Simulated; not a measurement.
# Two ways to exchange couplings in EuPd₂

EuPd₂, cubic, space group Fd3̄m (No. 227); a = 7.771 Å. Both sets of couplings belong to the same ferromagnetic state, calculated with the PBEsol+U functional (a plane-wave cutoff of 420 eV and 8 × 8 × 8 k-points), with U = 6 eV on Eu f. One comes from small turns of the moments, whose directions were held while everything else could respond; the other from the magnetic force theorem: the moments turn rigidly by small angles and nothing else responds. Energies follow E = −Σ J(ij) e(i)·e(j) with each pair counted twice, so J > 0 favours parallel moments.

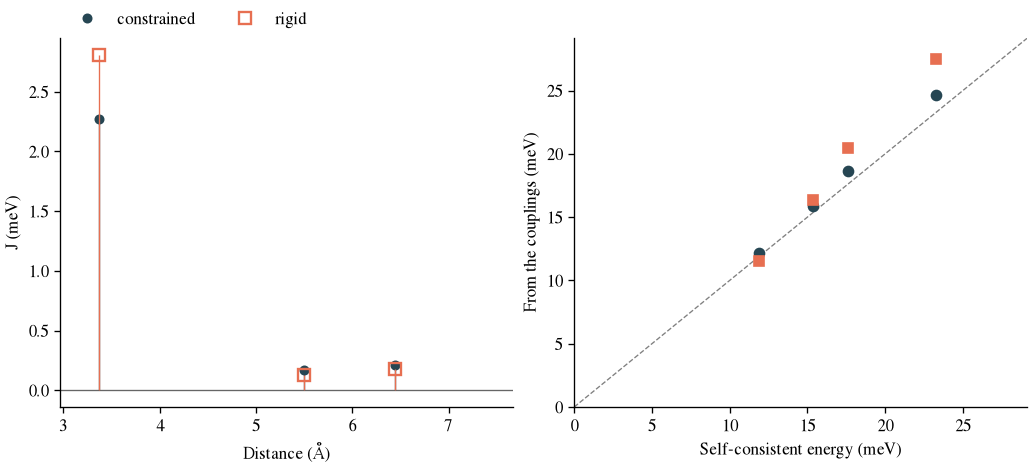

At 3.36 Å, where coupling is strongest, J is 2.27 meV with constrained and 2.81 meV with rigid moments. The second plot sets the energies of four other collinear orders, as the couplings predict them, against self-consistent runs (all per magnetic atom and from this state). The constrained set is off by 1.36 meV at most, the rigid one by 4.22 meV, and the constrained set is closer for every order. Rigid moments are the cheaper approximation; they can miss the size of a coupling and at times its sign. The measured Curie temperature is about 80 K (arXiv:2311.00501). The cell is a computed one from the Materials Project, not a measured one.

Run times and hardware (PBEsol+U, spin-polarised, EuPd2, cutoff 420 eV), all on 4 threads of Arm Neoverse V1, shared host:

| run | atoms | k-mesh | runs | wall time |
| --- | --- | --- | --- | --- |
| SCF | 6 | 8×8×8 | 1 | 19 s |
| SCF | 12 | 8×4×8 | 1 | 66 s |
| SCF | 12 | 8×8×4 | 2 | 62 to 64 s each |
| SCF, exchange couplings and bands, from a saved state | 6 | 8×8×8 | 2 | 66 s to 14 min each |

Each time is that of one step. Some steps read the files of earlier runs, which need not all be listed here.
